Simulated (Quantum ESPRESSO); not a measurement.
**LiBr (Fm-3m): a volume series of phonon spectra**

Wanted: mode Grüneisen parameters of LiBr and a free-energy fit over volumes.

Experimental results on record:
- volume expansion coefficient 149.4 1e-6/K and heat capacity C_P per formula unit 48.9 J/mol/K near room temperature (given in “High-Throughput Prediction of Finite-Temperature Properties using the Quasi-Harmonic Approximation”, 2016, arXiv:1603.06924)
- volume expansion coefficient 146.7 1e-6/K near room temperature (given in “Descriptors for thermal expansion in solids”, 2017, arXiv:1701.03966)

Program: Quantum ESPRESSO 7.5. Level of theory: DFT LDA, scalar-relativistic, plane waves, GBRV ultrasoft pseudopotentials. Results are calculated unless marked as measured.

## (1) Set-up

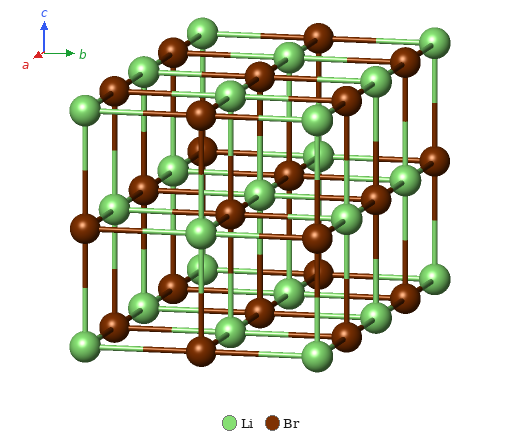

The starting structure, seen slightly off an axis (lithium green, bromine brown). 2×1×1 cells are drawn. This picture shows the conventional cell, with its axes. Some periodic images of atoms are drawn too.

## (2) Probe on a coarse mesh

A cheap single point shows whether the cell is a metal or an insulator and how far it is from rest; that sets the k-mesh and the occupations of what follows.

File probe.in:

```
 &control
    calculation='scf',
    prefix='x',
    outdir='./tmp',
    pseudo_dir='./pseudo',
    tprnfor=.true.,
    tstress=.true.,
    verbosity='high',
 /
 &system
    ibrav=0,
    nat=2,
    ntyp=2,
    ecutwfc=45.0,
    ecutrho=270.0,
    occupations='smearing',
    smearing='gaussian',
    degauss=0.01,
 /
 &electrons
    conv_thr=1.0d-07,
    mixing_beta=0.7,
    electron_maxstep=100,
 /
ATOMIC_SPECIES
 Li      6.9400  Li.upf
 Br     79.9040  Br.upf
CELL_PARAMETERS angstrom
     0.000000000    2.750650000    2.750650000
     2.750650000    0.000000000    2.750650000
     2.750650000    2.750650000    0.000000000
ATOMIC_POSITIONS crystal
 Li     0.000000000   0.000000000   0.000000000
 Br     0.500000000   0.500000000   0.500000000
K_POINTS automatic
 6 6 6 0 0 0
```

Started as:

```console
> OMP_NUM_THREADS=1 mpirun -n 8 pw.x -nk 8 -in probe.in > probe.out
```

The log of the run:

```text
Program PWSCF v.7.5

     This program is part of the open-source Quantum ESPRESSO suite
     for quantum simulation of materials; please cite
         "P. Giannozzi et al., J. Phys.:Condens. Matter 21 395502 (2009);
         "P. Giannozzi et al., J. Phys.:Condens. Matter 29 465901 (2017);
         "P. Giannozzi et al., J. Chem. Phys. 152 154105 (2020);
     in publications or presentations arising from this work. More details at

     Message from routine setup:
     using ibrav=0 with symmetry is DISCOURAGED, use correct ibrav instead

     G-vector sticks info
     --------------------
     sticks:   dense  smooth     PW     G-vecs:    dense   smooth      PW
     Sum        1015     673    211                20995    11575    1989

     Using Slab Decomposition

     bravais-lattice index     =            0
     lattice parameter (alat)  =       7.3510  a.u.
     unit-cell volume          =     280.8876 (a.u.)^3
     number of atoms/cell      =            2
     number of atomic types    =            2
     number of electrons       =        10.00
     number of Kohn-Sham states=            9
     kinetic-energy cutoff     =      45.0000  Ry
     charge density cutoff     =     270.0000  Ry
     scf convergence threshold =      1.0E-07
     mixing beta               =       0.7000
     number of iterations used =            8  plain     mixing
     Exchange-correlation=  SLA  PZ   NOGX NOGC
                           (   1   1   0   0   0   0   0)

     celldm(1)=   7.351047  celldm(2)=   0.000000  celldm(3)=   0.000000
     celldm(4)=   0.000000  celldm(5)=   0.000000  celldm(6)=   0.000000

     crystal axes: (cart. coord. in units of alat)
               a(1) = (   0.000000   0.707107   0.707107 )
               a(2) = (   0.707107   0.000000   0.707107 )
               a(3) = (   0.707107   0.707107   0.000000 )

     reciprocal axes: (cart. coord. in units 2 pi/alat)
               b(1) = ( -0.707107  0.707107  0.707107 )
               b(2) = (  0.707107 -0.707107  0.707107 )
               b(3) = (  0.707107  0.707107 -0.707107 )

     PseudoPot. # 1 for Li read from file:
     ./pseudo/Li.upf
     Pseudo is Ultrasoft, Zval =  3.0
     Using radial grid of  751 points,  5 beta functions with:
                l(1) =   0
                l(2) =   0
                l(3) =   0
                l(4) =   1
                l(5) =   1
     Q(r) pseudized with 10 coefficients,  rinner =    1.150   1.150   1.150

     PseudoPot. # 2 for Br read from file:
     ./pseudo/Br.upf
     Pseudo is Ultrasoft + core correction, Zval =  7.0
     Using radial grid of  879 points,  6 beta functions with:
                l(1) =   0
                l(2) =   0
                l(3) =   1
                l(4) =   1
                l(5) =   2
                l(6) =   2
     Q(r) pseudized with  8 coefficients,  rinner =    1.100   1.100   1.100
                                                       1.100   1.100

     atomic species   valence    mass     pseudopotential
     Li                3.00     6.94000     Li( 1.00)
     Br                7.00    79.90400     Br( 1.00)

     48 Sym. Ops., with inversion, found

                                    s                        frac. trans.

      isym =  1     identity

 cryst.   s( 1) = (     1          0          0      )
                  (     0          1          0      )
                  (     0          0          1      )

 cart.    s( 1) = (  1.0000000 -0.0000000  0.0000000 )
                  ( -0.0000000  1.0000000  0.0000000 )
                  ( -0.0000000  0.0000000  1.0000000 )

      isym =  2     180 deg rotation - cart. axis [0,0,1]

 cryst.   s( 2) = (     0          1         -1      )
                  (     1          0         -1      )
                  (     0          0         -1      )

 cart.    s( 2) = ( -1.0000000  0.0000000  0.0000000 )
                  (  0.0000000 -1.0000000  0.0000000 )
                  (  0.0000000 -0.0000000  1.0000000 )

      isym =  3     180 deg rotation - cart. axis [0,1,0]

 cryst.   s( 3) = (     0         -1          1      )
                  (     0         -1          0      )
                  (     1         -1          0      )

 cart.    s( 3) = ( -1.0000000 -0.0000000 -0.0000000 )
                  (  0.0000000  1.0000000 -0.0000000 )
                  (  0.0000000  0.0000000 -1.0000000 )

      isym =  4     180 deg rotation - cart. axis [1,0,0]

 cryst.   s( 4) = (    -1          0          0      )
                  (    -1          0          1      )
                  (    -1          1          0      )

 cart.    s( 4) = (  1.0000000  0.0000000 -0.0000000 )
                  ( -0.0000000 -1.0000000 -0.0000000 )
                  ( -0.0000000 -0.0000000 -1.0000000 )

      isym =  5     180 deg rotation - cart. axis [1,1,0]

 cryst.   s( 5) = (    -1          0          1      )
[...]
cart.    s( 5) = ( -0.0000000  1.0000000 -0.0000000 )
[...]
isym =  6     180 deg rotation - cart. axis [1,-1,0]

 cryst.   s( 6) = (     0         -1          0      )
[...]
cart.    s( 6) = (  0.0000000 -1.0000000 -0.0000000 )
[...]
isym =  7      90 deg rotation - cart. axis [0,0,-1]

 cryst.   s( 7) = (     0          1          0      )
[...]
cart.    s( 7) = (  0.0000000  1.0000000  0.0000000 )
[...]
isym =  8      90 deg rotation - cart. axis [0,0,1]

 cryst.   s( 8) = (     1          0         -1      )
[...]
cart.    s( 8) = ( -0.0000000 -1.0000000  0.0000000 )
[...]
isym =  9     180 deg rotation - cart. axis [1,0,1]

 cryst.   s( 9) = (    -1          1          0      )
[...]
cart.    s( 9) = (  0.0000000  0.0000000  1.0000000 )
[...]
isym = 10     180 deg rotation - cart. axis [-1,0,1]

 cryst.   s(10) = (     0          0         -1      )
[...]
cart.    s(10) = ( -0.0000000  0.0000000 -1.0000000 )
[...]
isym = 11      90 deg rotation - cart. axis [0,1,0]

 cryst.   s(11) = (     0          0          1      )
[...]
cart.    s(11) = ( -0.0000000 -0.0000000  1.0000000 )
[...]
isym = 12      90 deg rotation - cart. axis [0,-1,0]

 cryst.   s(12) = (     1         -1          0      )
[...]
cart.    s(12) = (  0.0000000 -0.0000000 -1.0000000 )
[...]
isym = 13     180 deg rotation - cart. axis [0,1,1]

[...]
11.5180

     occupation numbers
     1.0000   1.0000   1.0000   1.0000   1.0000   0.0000   0.0000   0.0000
     0.0000

          k = 0.2357 0.2357-0.2357 (  1441 PWs)   bands (ev):

   -41.5528 -11.4140  -0.6183   1.5361   1.5361   7.3296  10.1412  10.1412
    12.0501

     occupation numbers
     1.0000   1.0000   1.0000   1.0000   1.0000   0.0000   0.0000   0.0000
     0.0000

          k =-0.3536-0.3536 0.3536 (  1458 PWs)   bands (ev):

   -41.5525 -11.2870  -1.1936   1.4762   1.4762   7.0881   9.6450   9.6450
    13.2709

     occupation numbers
     1.0000   1.0000   1.0000   1.0000   1.0000   0.0000   0.0000   0.0000
     0.0000

          k = 0.2357 0.0000-0.0000 (  1431 PWs)   bands (ev):

   -41.5533 -11.6104   0.8385   1.4085   1.4085   7.7335  10.6343  10.6360
    12.2189

     occupation numbers
     1.0000   1.0000   1.0000   1.0000   1.0000   0.0000   0.0000   0.0000
     0.0000

          k = 0.3536 0.1179-0.1179 (  1426 PWs)   bands (ev):

   -41.5528 -11.4124  -0.2495   1.1577   1.1934   8.4373   9.6751  10.4792
    11.5220

     occupation numbers
     1.0000   1.0000   1.0000   1.0000   1.0000   0.0000   0.0000   0.0000
     0.0000

          k =-0.2357-0.4714 0.4714 (  1435 PWs)   bands (ev):

   -41.5524 -11.2414  -0.9812   0.7832   1.2154   8.0736   9.5197  10.4742
    12.2702

     occupation numbers
     1.0000   1.0000   1.0000   1.0000   1.0000   0.0000   0.0000   0.0000
     0.0000

          k =-0.1179-0.3536 0.3536 (  1427 PWs)   bands (ev):

   -41.5525 -11.2860  -0.7776   0.6306   1.4546   8.0914  10.0230  10.1059
    11.9308

     occupation numbers
     1.0000   1.0000   1.0000   1.0000   1.0000   0.0000   0.0000   0.0000
     0.0000

          k = 0.0000-0.2357 0.2357 (  1416 PWs)   bands (ev):

[...]
occupation numbers
[...]
k = 0.4714 0.0000-0.0000 (  1439 PWs)   bands (ev):

[...]
occupation numbers
[...]
k =-0.1179-0.5893 0.5893 (  1435 PWs)   bands (ev):

[...]
occupation numbers
[...]
k =-0.0000-0.4714 0.4714 (  1430 PWs)   bands (ev):

[...]
occupation numbers
[...]
k =-0.7071 0.0000 0.0000 (  1428 PWs)   bands (ev):

   -41.5521 -11.0950  -1.2082   0.5769   0.5769   7.8095   8.6538  13.0847
    13.8957

     occupation numbers
     1.0000   1.0000   1.0000   1.0000   1.0000   0.0000   0.0000   0.0000
     0.0000

          k =-0.2357-0.4714 0.7071 (  1429 PWs)   bands (ev):

   -41.5524 -11.2397  -0.6089   0.3076   1.0672   9.0892   9.5948  10.1327
    12.0203

     occupation numbers
     1.0000   1.0000   1.0000   1.0000   1.0000   0.0000   0.0000   0.0000
     0.0000

          k =-0.1179-0.3536 0.5893 (  1430 PWs)   bands (ev):

   -41.5522 -11.1485  -0.7226  -0.0703   0.8903   9.1744   9.4640  11.2305
    11.6407

     occupation numbers
     1.0000   1.0000   1.0000   1.0000   1.0000   0.0000   0.0000   0.0000
     0.0000

          k =-0.7071 0.2357 0.0000 (  1430 PWs)   bands (ev):

   -41.5521 -11.0989  -0.8543   0.0116   0.5781   8.7141   9.8662  11.3088
    12.0600

     occupation numbers
     1.0000   1.0000   1.0000   1.0000   1.0000   0.0000   0.0000   0.0000
     0.0000

     the Fermi energy is     4.3493 ev

!    total energy              =     -61.08513930 Ry
     estimated scf accuracy    <       0.00000008 Ry
     smearing contrib. (-TS)   =      -0.00000000 Ry
     internal energy E=F+TS    =     -61.08513930 Ry

     The total energy is F=E-TS. E is the sum of the following terms:
     one-electron contribution =      -8.60006132 Ry
     hartree contribution      =       6.59428694 Ry
     xc contribution           =     -29.09742276 Ry
     ewald contribution        =     -29.98194216 Ry

     convergence has been achieved in   5 iterations

     Forces acting on atoms (cartesian axes, Ry/au):

     atom    1 type  1   force =    -0.00000000   -0.00000000    0.00000000
     atom    2 type  2   force =     0.00000000   -0.00000000   -0.00000000
     The non-local contrib.  to forces
     atom    1 type  1   force =    -0.00000000   -0.00000000    0.00000000
     atom    2 type  2   force =     0.00000000   -0.00000000    0.00000000
     The ionic contribution  to forces
     atom    1 type  1   force =    -0.00000000   -0.00000000   -0.00000000
     atom    2 type  2   force =    -0.00000000    0.00000000   -0.00000000
     The local contribution  to forces
     atom    1 type  1   force =     0.00000000    0.00000000    0.00000000
     atom    2 type  2   force =     0.00000000    0.00000000   -0.00000000
     The core correction contribution to forces
     atom    1 type  1   force =     0.00000000    0.00000000    0.00000000
     atom    2 type  2   force =     0.00000000   -0.00000000    0.00000000
     The Hubbard contrib.    to forces
     atom    1 type  1   force =     0.00000000    0.00000000    0.00000000
     atom    2 type  2   force =     0.00000000    0.00000000    0.00000000
     The SCF correction term to forces
     atom    1 type  1   force =    -0.00000000   -0.00000000   -0.00000000
     atom    2 type  2   force =    -0.00000000   -0.00000000   -0.00000000

     Total force =     0.000000     Total SCF correction =     0.000000

     Computing stress (Cartesian axis) and pressure

          total   stress  (Ry/bohr**3)                   (kbar)     P=      -28.09
  -0.00019095  -0.00000000  -0.00000000          -28.09       -0.00       -0.00
  -0.00000000  -0.00019095  -0.00000000           -0.00      -28.09       -0.00
  -0.00000000  -0.00000000  -0.00019095           -0.00       -0.00      -28.09

     kinetic stress (kbar)   4225.07      0.00      0.00
                                0.00   4225.07      0.00
                                0.00      0.00   4225.07

     local   stress (kbar)   4038.65      0.00      0.00
                                0.00   4038.65      0.00
                                0.00      0.00   4038.65

     nonloc. stress (kbar)  -2288.66      0.00     -0.00
                                0.00  -2288.66     -0.00
                               -0.00     -0.00  -2288.66

     hartree stress (kbar)   1151.18      0.00      0.00
                                0.00   1151.18      0.00
                                0.00      0.00   1151.18

     exc-cor stress (kbar)   8859.75      0.00      0.00
                                0.00   8859.75      0.00
                                0.00      0.00   8859.75

     corecor stress (kbar) -10780.07     -0.00      0.00
                               -0.00 -10780.07      0.00
                                0.00      0.00 -10780.07

     ewald   stress (kbar)  -5234.00     -0.00      0.00
                               -0.00  -5234.00      0.00
                                0.00      0.00  -5234.00

     hubbard stress (kbar)      0.00      0.00      0.00
                                0.00      0.00      0.00
                                0.00      0.00      0.00

     DFT-D   stress (kbar)      0.00      0.00      0.00
[...]
XDM     stress (kbar)      0.00      0.00      0.00
[...]
dft-nl  stress (kbar)      0.00      0.00      0.00
                                0.00      0.00      0.00
                                0.00      0.00      0.00

     TS-vdW  stress (kbar)      0.00      0.00      0.00
                                0.00      0.00      0.00
                                0.00      0.00      0.00

     MDB     stress (kbar)      0.00      0.00      0.00
                                0.00      0.00      0.00
                                0.00      0.00      0.00

     3D-RISM stress (kbar)      0.00      0.00      0.00
                                0.00      0.00      0.00
                                0.00      0.00      0.00

     Writing all to output data dir ./tmp/x.save/ :
     XML data file, charge density, pseudopotentials, collected wavefunctions

   JOB DONE.
```

It took 1.2 s on 8 MPI ranks of Arm Neoverse V2, shared host; 9.2 s of CPU time.

This step gave:

```yaml
volume_per_atom: 20.81 Å³
pressure: -2.809 GPa
gap_on_the_k_mesh: 4.642 eV
```

The start is under -2.8 GPa at this level and looks like an insulator or semiconductor on this mesh.

[end of part 1 of 8]

[Logs are printed without paths, hosts, clocks, repeated set-up lines and the standing remarks that a program may print on its own settings, such as how far it seeks lower states.]

[Hosts, paths, dates, database ids (printed as entryN), source tags and the programs' standing remarks are cut or masked in the printed files.]

[A step with changed settings may run another functional than the one named; its input shows which.]

[Of the runs on displaced cells, only some may be shown.]
